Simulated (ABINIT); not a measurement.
# SnS2 (P-3m1): G0W0 with ABINIT, start to end

Wanted: ground state, empty states, screening and self-energy for SnS2 (P-3m1).

Program: ABINIT 10.8.3. Level of theory: PBE and many-body steps on it, plane waves. Results are calculated unless marked as measured.

**1. The structure**

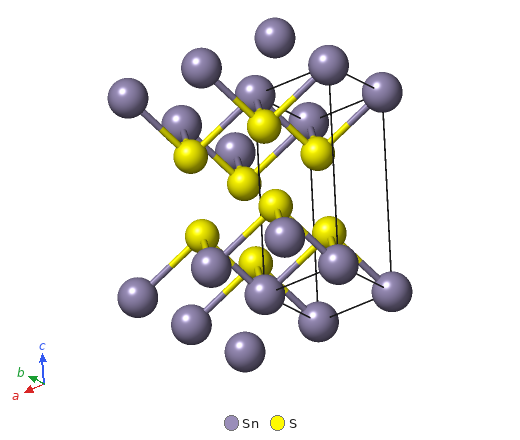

Start, viewed from a free direction; tin purple, sulfur yellow. 2×2×1 cells are drawn. Bonds to atoms that aren't drawn are left out. Some periodic images of atoms are drawn too.

 The runs that relaxed it are not among those shown.

**2. Ground state**

This step: ABINIT 10.8.3; DFT, PBE with spin-orbit coupling, plane waves, norm-conserving pseudopotentials.

The ground-state density comes first.

Input file run.abi:

```
acell 3*1.0 Angstrom
rprim 
  3.645599877581 0.000000028408 0.000000000000
  -1.822799963392 3.157182091815 0.000000000000
  0.000000000000 0.000000000000 5.893400000000
ntypat 2
znucl 50 16
natom 3
typat 1 2 2
xred 
  0.000000000000 0.000000000000 0.000000000000
  0.333333333333 0.666666666667 0.252321583226
  0.666666666667 0.333333333333 0.747678416774
pp_dirpath "pseudos"
pseudos "Sn.upf, S.upf"
ecut 38
nspinor 2
ngkpt 6 6 4
nshiftk 1
shiftk 0 0 0
kptopt 1
chksymbreak 0
nband 44
occopt 1
tolvrs 1e-10
nstep 60
prtwf 0
optforces 0
optstress 0
indata_prefix "in"
outdata_prefix "out"
tmpdata_prefix "tmp"
```

On the command line:

```sh
$ OMP_NUM_THREADS=1 mpirun -n 4 abinit run.abi > log
```

Numbers of over 12 decimals in the logs are rounded to 6 here.

What it wrote:

```text
.Version 10.8.3 of ABINIT. v10.8.2 released Aug 2026.

 Symmetries : space group P-3 m 1 (#164); Bravais hP (primitive hexag.)
================================================================================
 Values of the parameters that define the memory need of the present run
     intxc =       0    ionmov =       0      iscf =       7    lmnmax =      17
     lnmax =      17     mgfft =      64  mpssoang =       5    mqgrid =    3091
     natom =       3  nloc_mem =       1    nspden =       1   nspinor =       2
    nsppol =       1      nsym =      12    n1xccc =    2501    ntypat =       2
    occopt =       1   xclevel =       2
-    mband =          44        mffmem =           1         mkmem =           6
       mpw =        5179          nfft =      102400          nkpt =          24
================================================================================
  Rough estimation (10% accuracy) of disk space for files :
================================================================================

--------------------------------------------------------------------------------
------------- Echo of variables that govern the present computation ------------
--------------------------------------------------------------------------------
 -outvars: echo values of preprocessed input variables --------
            acell      1.8897261259E+00  1.8897261259E+00  1.8897261259E+00 Bohr

      chksymbreak           0
             ecut      3.80000000E+01 Hartree
-          fftalg         312

              ixc     -101130
              kpt      0.00000000E+00  0.00000000E+00  0.00000000E+00
                       1.66666667E-01  0.00000000E+00  0.00000000E+00
                       3.33333333E-01  0.00000000E+00  0.00000000E+00
                       5.00000000E-01  0.00000000E+00  0.00000000E+00
                       1.66666667E-01  1.66666667E-01  0.00000000E+00
                       3.33333333E-01  1.66666667E-01  0.00000000E+00
                       3.33333333E-01  3.33333333E-01  0.00000000E+00
                       0.00000000E+00  0.00000000E+00  2.50000000E-01
                       1.66666667E-01  0.00000000E+00  2.50000000E-01
   [... 13 further rows ...]
                       3.33333333E-01  1.66666667E-01  5.00000000E-01
                       3.33333333E-01  3.33333333E-01  5.00000000E-01
         kptrlatt        6    0    0      0    6    0      0    0    4
          kptrlen      4.13351120E+01
P           mkmem           6
            natom           3
            nband          44
            ngfft          40      40      64
             nkpt          24
          nspinor           2
            nstep          60
             nsym          12
           ntypat           2
              occ      1.000000  1.000000  1.000000  1.000000  1.000000  1.000000
                       1.000000  1.000000  1.000000  1.000000  1.000000  1.000000
                       1.000000  1.000000  1.000000  1.000000  1.000000  1.000000
                       1.000000  1.000000  1.000000  1.000000  1.000000  1.000000
                       1.000000  1.000000  1.000000  1.000000  1.000000  1.000000
                       1.000000  1.000000  1.000000  1.000000  0.000000  0.000000
                       0.000000  0.000000  0.000000  0.000000  0.000000  0.000000
                       0.000000  0.000000
        optforces           0
        optstress           0
            prtwf           0
            rprim      3.6455998776E+00  2.8408000000E-08  0.0000000000E+00
[...]
spgroup         164

           tolvrs      1.00000000E-10

             xred      0.0000000000E+00  0.0000000000E+00  0.0000000000E+00
[...]
znucl       50.00000   16.00000

================================================================================

 chkinp: Checking input parameters for consistency.

================================================================================
== DATASET  1 ==================================================================
-   mpi_nproc: 4, omp_nthreads: 1 (-1 if OMP is not activated)

--- !DatasetInfo
iteration_state: {dtset: 1, }
dimensions: {natom: 3, nkpt: 24, mband: 44, nsppol: 1, nspinor: 2, nspden: 1, mpw: 5179, }
cutoff_energies: {ecut:  38.0, pawecutdg:  -1.0, }
electrons: {nelect:   3.40000000E+01, charge:   0.00000000E+00, occopt:   1.00000000E+00, tsmear:   1.00000000E-02, }

 Real(R)+Recip(G) space primitive vectors, cartesian coordinates (Bohr,Bohr^-1):
 R(1)=  6.8891853  0.0000001  0.0000000  G(1)=  0.1451550  0.0838053  0.0000000
 R(2)= -3.4445927  5.9662095  0.0000000  G(2)= -0.0000000  0.1676106  0.0000000
 R(3)=  0.0000000  0.0000000 11.1369120  G(3)=  0.0000000  0.0000000  0.0897915
 Unit cell volume ucvol=  4.5775295E+02 bohr^3
 Angles (23,13,12)=  9.00000000E+01  9.00000000E+01  1.20000000E+02 degrees

 getcut: wavevector=  0.0000  0.0000  0.0000  ngfft=  40  40  64
         ecut(hartree)=     38.000   => boxcut(ratio)=   2.07090

--- Pseudopotential description ------------------------------------------------
- Sn Generated using ONCVPSP code by D. R. Hamann
- 50.00000  22.00000  180506                  znucl, zion, pspdat
12 -101130 2 -1 1668                          pspcod,pspxc,lmax,lloc,mmax
     nproj     2     4     3     0
     spin-orbit psp
        nprojso     4     4     0
  pspatm : epsatm=   27.32337284
         --- l  ekb(1:nproj) -->
[...]
1    4.026533   -0.265618   -0.003545    0.000274
             2   -2.337209   -0.597339   -0.000037
  spin-orbit 1    0.545900   -0.136511    0.026545   -0.002101
  spin-orbit 2    0.062527    0.018109   -0.000638   -0.000024
 pspatm: atomic psp has been read  and splines computed

- S Generated using ONCVPSP code by D. R. Hamann
- 16.00000   6.00000  180416                  znucl, zion, pspdat
12 -101130 2 -1 1146                          pspcod,pspxc,lmax,lloc,mmax
     nproj     2     3     2     0
     spin-orbit psp
        nprojso     3     3     0
  pspatm : epsatm=    9.02154350
         --- l  ekb(1:nproj) -->
[...]
1    3.228904    0.888476    0.000329
[...]
spin-orbit 1    0.096764   -0.027776    0.009511
  spin-orbit 2    0.001615    0.000361   -0.000189
 pspatm: atomic psp has been read  and splines computed

   1.54245963E+03                                ecore*ucvol(ha*bohr**3)
--------------------------------------------------------------------------------

_setup2: Arith. and geom. avg. npw (full set) are    5122.229    5122.215

================================================================================

--- !BeginCycle
iteration_state: {dtset: 1, }
solver: {iscf: 7, nstep: 60, nline: 4, wfoptalg: 0, }
tolerances: {tolvrs: 1.00E-10, }

     iter   Etot(hartree)      deltaE(h)  residm     vres2
 ETOT  1  -243.05669835965    -2.431E+02 3.967E-01 3.627E+02
 ETOT  2  -243.63662711740    -5.799E-01 1.361E-02 9.299E+01
 ETOT  3  -243.64529873579    -8.672E-03 2.187E-03 1.893E+00
 ETOT  4  -243.64540373866    -1.050E-04 1.780E-03 9.737E-02
 ETOT  5  -243.64540843167    -4.693E-06 5.199E-04 2.412E-02
 ETOT  6  -243.64541190711    -3.475E-06 1.300E-03 3.273E-03
 ETOT  7  -243.64541224100    -3.339E-07 3.252E-04 7.079E-05
 ETOT  8  -243.64541224195    -9.464E-10 6.039E-04 3.997E-05
 ETOT  9  -243.64541224407    -2.122E-09 1.612E-04 1.553E-07
 ETOT 10  -243.64541224406     1.486E-11 2.328E-04 4.680E-09
 ETOT 11  -243.64541224408    -2.669E-11 6.028E-05 1.687E-10
 ETOT 12  -243.64541224410    -1.353E-11 8.152E-05 3.802E-12

 At SCF step   12       vres2   =  3.80E-12 < tolvrs=  1.00E-10 =>converged.

--- !ResultsGS
iteration_state: {dtset: 1, }
comment   : Summary of ground state results
lattice_vectors:
- [  6.8891853,   0.0000001,   0.0000000, ]
- [ -3.4445927,   5.9662095,   0.0000000, ]
- [  0.0000000,   0.0000000,  11.1369120, ]
lattice_lengths: [   6.88919,    6.88919,   11.13691, ]
lattice_angles: [ 90.000,  90.000, 120.000, ] # degrees, (23, 13, 12)
lattice_volume:   4.5775295E+02
convergence: {deltae: -1.353E-11, res2:  3.802E-12, residm:  8.152E-05, diffor:  0.000E+00, }
etotal    :  -2.43645412E+02
entropy   :   0.00000000E+00
fermie    :   1.74876352E-01
cartesian_stress_tensor: null
pressure_GPa: null
xred      :
- [  0.0000E+00,   0.0000E+00,   0.0000E+00, Sn]
- [  3.3333E-01,   6.6667E-01,   2.5232E-01,  S]
- [  6.6667E-01,   3.3333E-01,   7.4768E-01,  S]
cartesian_forces: null
force_length_stats: {min: null, max: null, mean: null, }

 Integrated electronic density in atomic spheres:
 ------------------------------------------------
 Atom  Sphere_radius  Integrated_density
[...]
2        2.00000          3.87933203
    3        2.00000          3.87933203
================================================================================

 ----iterations are completed or convergence reached----

 Mean square residual over all n,k,spin=   13.933E-08; max=  81.521E-06
 reduced coordinates (array xred) for    3 atoms
       0.000000000000      0.000000000000      0.000000000000
       0.333333333333      0.666666666667      0.252321583226
       0.666666666667      0.333333333333      0.747678416774
 rms dE/dt=  0.0000E+00; max dE/dt=  0.0000E+00; dE/dt below (all hartree)
    1       0.000000000000      0.000000000000      0.000000000000
    2       0.000000000000      0.000000000000      0.000000000000
    3       0.000000000000      0.000000000000      0.000000000000

 cartesian coordinates (angstrom) at end:
    1      0.000000     0.000000     0.000000
    2     -1.6401e-08     2.104788     1.487032
    3      1.822800     1.052394     4.406368
 length scales=  1.889726125908  1.889726125908  1.889726125908 bohr
              =  1.000000000000  1.000000000000  1.000000000000 angstroms
 prteigrs : about to open file out_EIG
 Fermi (or HOMO) energy (hartree) =   0.17488   Average Vxc (hartree)=  -0.36168
 Eigenvalues (hartree) for nkpt=  24  k points:
 kpt#   1, nband= 44, wtk=  0.00694, kpt=  0.0000  0.0000  0.0000 (reduced coord)
  -4.56113   -4.56113   -3.12974   -3.12974   -2.85173   -2.85173   -2.85152   -2.85152
  -0.61670   -0.61670   -0.61551   -0.61551   -0.57941   -0.57941   -0.57762   -0.57762
  -0.57744   -0.57744   -0.33079   -0.33079   -0.25651   -0.25651   -0.03431   -0.03431
   0.15019    0.15019    0.15593    0.15593    0.16188    0.16188    0.16357    0.16357
   0.17488    0.17488    0.24553    0.24553    0.31005    0.31005    0.36857    0.36857
   0.38298    0.38298    0.50072    0.50072
 prteigrs : prtvol=0 or 1, do not print more k-points.

--- !EnergyTerms
iteration_state     : {dtset: 1, }
comment             : Components of total free energy in Hartree
kinetic             :  8.48983030408795E+01
hartree             :  1.00245664230814E+02
xc                  : -3.33999437667173E+01
Ewald energy        : -1.11584564791588E+02
psp_core            :  3.36963339140090E+00
local_psp           : -2.84110552176471E+02
non_local_psp       : -3.06395217241446E+00
total_energy        : -2.43645412244096E+02
total_energy_eV     : -6.62992941963537E+03
band_energy         : -3.28283096220910E+01

== END DATASET(S) ==============================================================
================================================================================

 -outvars: echo values of variables after computation  --------
           etotal     -2.4364541224E+02
            nband          44
             nkpt          24
          spgroup         164
 [... the other variables as echoed above ...]

 Calculation completed.
```

It took 2.4 min on 4 MPI ranks of Arm Neoverse V2, shared host; peak memory 0.51 GiB.

This step gave:

```
total energy               : -6629.9294 eV
gap                        : 1.444 eV
k of the valence top       : 0, 0, 0
k of the conduction bottom : 0.5, 0, 0.25
least direct gap           : 1.894 eV
```

The gap is indirect, with the least direct gap 0.45 eV higher.

[end of part 1 of 3]

[Paths, hosts, dates, memory and timing lines, banners, echoed tables and standing remarks are left out of the program output.]

[Logs are printed without paths, hosts, clocks, repeated set-up lines and the standing remarks that a program may print on its own settings, such as how far it seeks lower states.]

[Runs of the session that timed out or met a known fault of the program may be left out.]

[Hosts, paths, dates, database ids (printed as entryN), source tags and the programs' standing remarks are cut or masked in the printed files.]

[G0W0 gaps are taken among the corrected bands and points alone; a level outside them can change the order at an edge.]

[Where the unnamed code stands beside ABINIT at settings called matched, ABINIT's density can come from a denser mesh and the files from another edition; pairs whose starting gaps differed by over 0.03 eV were left out, so agreement reads better than it is.]
